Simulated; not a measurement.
**Run report: MgIr, single-point calculation**

System: MgIr (4 atoms in the cell).
Method: DFT r2SCAN, scalar-relativistic, plane waves, PAW, no spin polarisation.

The structure derives from a Materials Project entry. It belongs to a series of runs on one base structure; here: states of the whole zone by energy, transport at constant relaxation time. Figures and captions count atoms from 1; the log counts them from 0 in places.

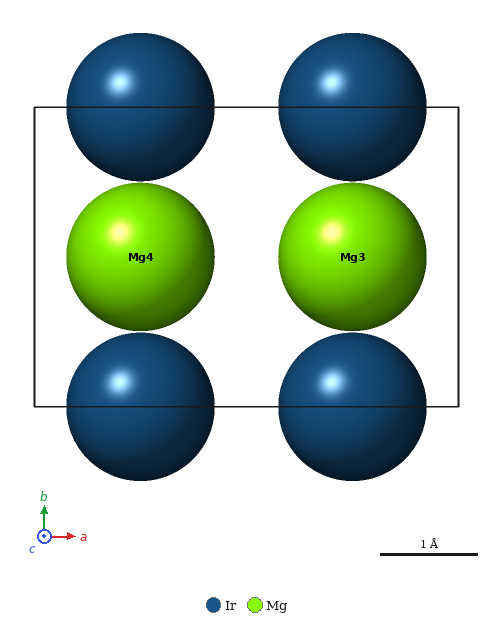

Figure 1. The input geometry (spheres-only view of the cell of the calculation, along the c axis; atoms are numbered from 1 in the order of the input). An atom can appear more than once, as a periodic image.

### Results in brief

```json
{"quantity": "outcome", "value": "converged"}
{"quantity": "space group (tolerance 0.01 Å)", "value": "Pmma (51)"}
{"quantity": "electrons treated", "value": "54"}
{"quantity": "free energy", "value": "−27751.4136 eV"}
{"quantity": "Fermi energy", "value": "14.908 eV"}
{"quantity": "gap on the k-point mesh", "value": "none (metallic)"}
{"quantity": "pressure", "value": "−4.27 GPa"}
{"quantity": "largest force (length of the vector)", "value": "0.033 eV/Å"}
{"quantity": "hardware", "value": "4 threads of Arm Neoverse V1, 24 GiB of memory available, shared host"}
{"quantity": "wall time", "value": "3.8 min (CPU time 15 min)"}
{"quantity": "peak memory", "value": "1.2 GiB"}
```

### Notes

Spin–orbit coupling is left out, which matters for Ir.

### The input
```yaml
crystal:
  lattice:
    - [4.4140361192, 0.0, 0.0]
    - [0.0, 3.1204377912, 0.0]
    - [0.0, 0.0, 4.4141871192]
  atoms:
    - { symbol: Ir, position: [0.25, 0.0, 0.732282] }
    - { symbol: Ir, position: [0.75, 0.0, 0.267718] }
    - { symbol: Mg, position: [0.75, 0.5, 0.76575] }
    - { symbol: Mg, position: [0.25, 0.5, 0.23425] }
basis:
  ecutwfc: 500
  ecutrho_ratio: 4
kpoints:
  mp_grid: { grid: [8, 12, 8] }
hamiltonian:
  xc: r2scan
scf:
  occupations: { method: gaussian, width: 0.05 }
output:
  forces: true
  stress: true
  eigenvalues: true
  states_by_energy: { minimum_broadening: 0.05 }
```

Launch command:
```bash
dft run input.yaml --threads 4 --pin off --max-ram 9216MiB --backend cpu --events-out ev --progress --plain --runs-dir out
```

### What the program printed
```
Engine: dft, aarch64-unknown-linux-gnu
Pseudopotentials: kind: paw
Pseudopotential: Ir, paw, valence charge 17, recommended cutoff 500 eV (meta_gga), Ir.paw
Pseudopotential: Mg, paw, valence charge 10, recommended cutoff 500 eV (meta_gga), Mg.paw
Functional definition: r2SCAN
  parameter k0 = 0.174
  parameter k1 = 0.065
  parameter a1 = 4.9479
  exchange = r2scan_x(k0 = k0, k1 = k1, a1 = a1)
  correlation = r2scan_c
Crystal: 4 atoms, lattice volume = 60.800 Å³
Basis set: ecut = 500 eV, 1519 PW (Γ), exchange–correlation on 144×96×144 points (64 copies of the dense FFT grid, shifted against one another)
Bands: 33, of which v1, the nominal top of the filled ones, is band 27 counted from 1 (26 counted from 0)
Symmetry: 8 space group operations
Space group: Pmma (ITA 51), of the structure as read, at distance tolerance 3.9e-5 Å
k-points: 175 of 768
Non-local potential: Ir, projectors of the file, l = 0: 3, l = 1: 2, l = 2: 2, l = 3: 1
Non-local potential: Mg, projectors of the file, l = 0: 3, l = 1: 2, l = 2: 1
PAW form: soft (Blöchl's): semilocal exchange-correlation on the pseudo side does not see the compensation charge
PAW frozen core: Ir, regenerated for the run's functional (the file was generated under x = pbe(κ = 0.804, μ = 0.2195149727645171), c = pbe(β = 0.06672455060314922))
PAW frozen core: Mg, regenerated for the run's functional (the file was generated under x = pbe(κ = 0.804, μ = 0.2195149727645171), c = pbe(β = 0.06672455060314922))
PAW one-centre angular grid: Ir, 590 points (default); XC on 160 Gauss nodes
PAW one-centre angular grid: Mg, 302 points (default); XC on 224 Gauss nodes
Initial density: superposition of atomic densities (neutral atoms: chi_scale 0, normalization atom), corrected by the library's trained network
Initial wavefunctions: pseudopotential atomic-orbital guess
Functional: x = r2scan, c = r2scan; τ floored in thin density (d = 2e-4 eV/Å³)
SCF iter   1: F=—  HF=-27751.329382 eV  |F-HF|=—  |Δ(HF+E_count)|=         —  Δρ=1.47e-2  dr2=1.14e-1  dr2_τ=1.08e-1  ethr=1.77e-3  ⟨swp⟩=5.7  Hψ=20775  notcnv=0  defer=26
preconditioner: auto → Kerker (q_TF=auto, 2.675 Å⁻¹)  [metal: Δε(μ)=0.003 eV  Ē_g=7.735 eV  σ=0.050 eV  W_gap=0.03  n_scr=18 (ndim 8)  ℏωp=22.3 eV  f_vac=0.000  D(μ)=3.17/eV (n_scr^D=30)]
SCF iter   2: F=—  HF=-27751.412400 eV  |F-HF|=—  |Δ(HF+E_count)|=   8.30e-2  Δρ=7.40e-3  dr2=2.22e-2  dr2_τ=2.75e-3  ethr=2.12e-4  ⟨swp⟩=2.0  Hψ=9894  notcnv=0  defer=242
SCF iter   3: F=—  HF=-27751.413339 eV  |F-HF|=—  |Δ(HF+E_count)|=   9.40e-4  Δρ=2.22e-3  dr2=2.28e-3  dr2_τ=1.01e-4  ethr=4.12e-5  ⟨swp⟩=2.0  Hψ=6900  notcnv=0  defer=242
SCF iter   4: F=—  HF=-27751.413639 eV  |F-HF|=—  |Δ(HF+E_count)|=   3.00e-4  Δρ=5.38e-4  dr2=2.89e-4  dr2_τ=8.95e-6  ethr=4.22e-6  ⟨swp⟩=2.0  Hψ=9549  notcnv=0  defer=242
SCF iter   5: F=—  HF=-27751.413633 eV  |F-HF|=—  |Δ(HF+E_count)|=   6.03e-6  Δρ=2.17e-4  dr2=2.00e-5  dr2_τ=4.59e-6  ethr=5.36e-7  ⟨swp⟩=2.0  Hψ=8410  notcnv=0  defer=242
SCF iter   6: F=—  HF=-27751.413633 eV  |F-HF|=—  |Δ(HF+E_count)|=   5.65e-7  Δρ=7.63e-5  dr2=1.98e-6  dr2_τ=2.32e-7  ethr=3.71e-8  ⟨swp⟩=2.0  Hψ=9205  notcnv=0  defer=242
SCF iter   7: F=-27751.413634 eV  HF=-27751.413634 eV  |F-HF|=1.71e-8  |Δ(HF+E_count)|=   9.59e-7  Δρ=9.80e-6  dr2=3.01e-8  dr2_τ=4.99e-9  ethr=1.85e-10  ⟨swp⟩=7.2  Hψ=25969  notcnv=0
SCF 1 converged in 7 iterations: F = -27751.413634 eV  dr2 = 3.01e-8
  greatest PAW one-centre occupation: 1.001 electrons in one spin orbital (limit 2), on the Ir atom at site 1 (counted from 0), in its partial waves of l = 1
```

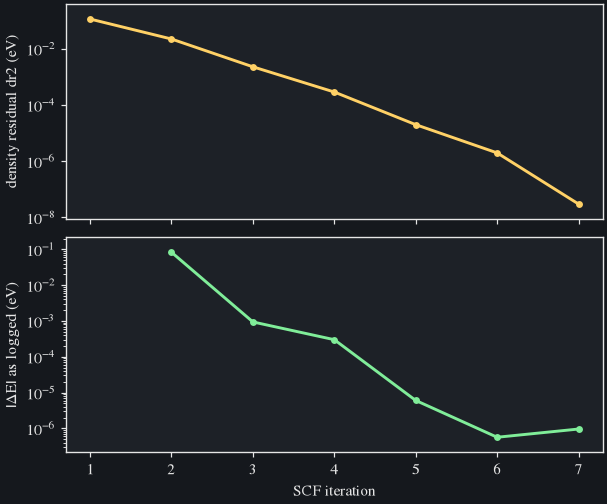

Figure 2. Convergence of the self-consistent field: density residual dr2 and size of the energy change against the SCF iteration. The residual falls at every step.

```
NSCF: frozen V_eff on 8 k-points
SCF converged after 7 iterations
Free energy (F): -27751.413634 eV
Harris-Foulkes:  -27751.413634 eV  (|F-HF|=1.71e-8)
Internal energy: -27751.409512 eV  (E = F + TS)
E sigma→0 (E₀):  -27751.411573 eV
Entropy (-TS):   -0.004121 eV (-1.030 meV/atom)
Fermi energy:    14.908195 eV
--- Per-component energies (eV) ---
  E_band       = -1017.590006
  E_kinetic    = 1402.449048
  E_local      = -5481.207063  (includes V_loc(G=0)·N_el)
  E_nonlocal   = 341.784663
  E_hartree    = 1991.915408
  E_xc         = -565.976204
  E_vxc        = -748.390879  (∫ρ·V_xc dr)
  E_paw        = -19091.090128  (= ΣΔE_a)
  E_vpaw       = -563.876092  (= ΣTr[D̂ρ^β])
  E_aug_tail   = -0.000040  (compensation charges beyond the density's cutoff)
  E_vtau       = 47.813453  (kinetic-family band-sum trace: ∫τ·v_τ [+ j·A + Jᵃ·Aᵃ] dr)
  E_ewald      = -6348.598993
  E_core_change = -0.686203  (= ΣΔE_core)
  E_smearing   = -0.004121  (= −TS)
  E_closure    = -0.000000  (closes the sum)
  Σ components = -27751.413634   (vs F -27751.413634, Δ=0.00e0)
--- Forces (eV/Å), atoms counted from 1 ---
  atom   1  Ir     0.00000000     0.00000000    -0.03258630
  atom   2  Ir     0.00000000     0.00000000     0.03258630
  atom   3  Mg     0.00000000     0.00000000    -0.01422493
  atom   4  Mg     0.00000000     0.00000000     0.01422493
  max |Σ_I F_I| component: 1.73e-18 eV/Å
--- Stress (GPa, compression-positive) ---
       -4.329462       0.000000       0.000000
        0.000000      -4.102432       0.000000
        0.000000       0.000000      -4.387966
  P = ⅓ Tr σ = -4.2733 GPa (-42.733 kbar)
--- Band table (eV; the first three rows and the last of 175) ---
  k-point 0: bands = ["-77.9150", "-77.9071", "-61.8295", "-61.8265", "-34.2803", "-34.2733", "-34.1739", "-34.1737", "-34.1643", "-34.1441", "-26.9516", "-26.9505", "-26.9293", "-26.9291", "-26.9284", "-26.9261", "6.4528", "10.4291", "11.4887", "11.4915", "11.5376", "13.6353", "13.6542", "14.6213", "14.8204", "14.8568", "15.3094", "15.5613", "16.1750", "18.6201", "23.3075", "23.3423", "23.4050"]
  k-point 1: bands = ["-77.9148", "-77.9073", "-61.8294", "-61.8266", "-34.2771", "-34.2698", "-34.1772", "-34.1770", "-34.1636", "-34.1447", "-26.9509", "-26.9504", "-26.9307", "-26.9298", "-26.9285", "-26.9263", "6.6061", "10.5017", "11.3994", "11.5503", "11.5584", "13.6749", "13.6843", "14.3978", "14.7311", "14.7542", "14.8092", "15.1228", "16.8120", "19.1795", "23.0033", "23.0064", "23.5495"]
  k-point 2: bands = ["-77.9142", "-77.9079", "-61.8292", "-61.8268", "-34.2683", "-34.2599", "-34.1866", "-34.1859", "-34.1617", "-34.1464", "-26.9498", "-26.9490", "-26.9343", "-26.9318", "-26.9287", "-26.9266", "7.0559", "10.4254", "11.2573", "11.6852", "11.7666", "13.7739", "13.7875", "13.7927", "13.9410", "14.5077", "14.5803", "14.6773", "17.7794", "20.0733", "22.1172", "22.3199", "24.2462"]
  k-point 174: bands = ["-77.9076", "-77.9076", "-61.8266", "-61.8266", "-34.2775", "-34.2775", "-34.2599", "-34.2599", "-34.1545", "-34.1545", "-26.9511", "-26.9511", "-26.9491", "-26.9491", "-26.9271", "-26.9271", "10.4343", "10.4343", "11.5082", "11.5082", "13.6246", "13.6246", "13.6415", "13.6415", "15.2732", "15.2732", "15.3710", "15.3710", "16.2727", "16.2727", "18.6481", "18.6481", "23.9006"]
```

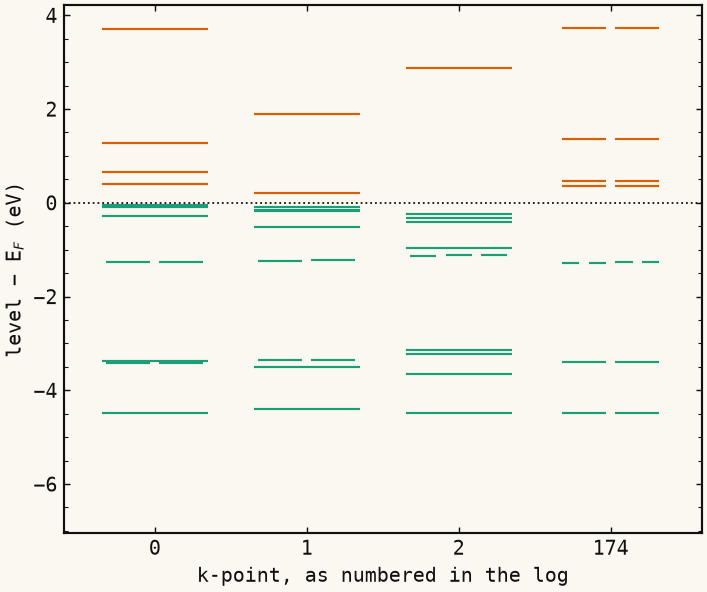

Figure 3. Kohn–Sham levels near the Fermi level (dotted) at the few k-points that the log prints; levels within 0.02 eV of each other stand side by side. The system is metallic on the full mesh.
